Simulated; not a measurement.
Consider InAg3.

```
CELL_PARAMETERS angstrom
4.02743 0.00000 0.00000
0.00000 4.02743 0.00000
0.00000 0.00000 4.02743
ATOMIC_POSITIONS crystal
In 0.00000 0.00000 0.00000
Ag 0.00000 0.50000 0.50000
Ag 0.50000 0.00000 0.50000
Ag 0.50000 0.50000 0.00000
```

Space group Pm-3m; computed pressure about 6 GPa in this cell.

Theory: DFT LDA, scalar-relativistic, plane waves, PAW.

**Predict the valence pseudo-density and electron localisation function between the atoms.**

In–Ag (2.85 Å): the density is about 0.25 e/Å³ at the midpoint; the ELF is about 0.25 at the midpoint: no localised pair shows between them.

**Does the calculation give a band gap?**

It is gapless in this calculation (a metal or semimetal).

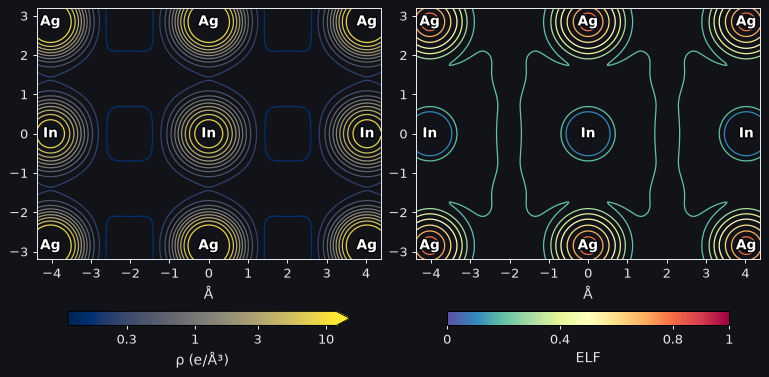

Computed valence pseudo-density and electron localisation function on the (101) plane of the conventional cell, in this order. 

Time and hardware: the LDA cell relaxation behind this (4 atoms in its input) took 40 s on one thread of Arm Neoverse V2, with a peak memory of 0.41 GiB. The host was shared, so the time is rough. The program was a development build.
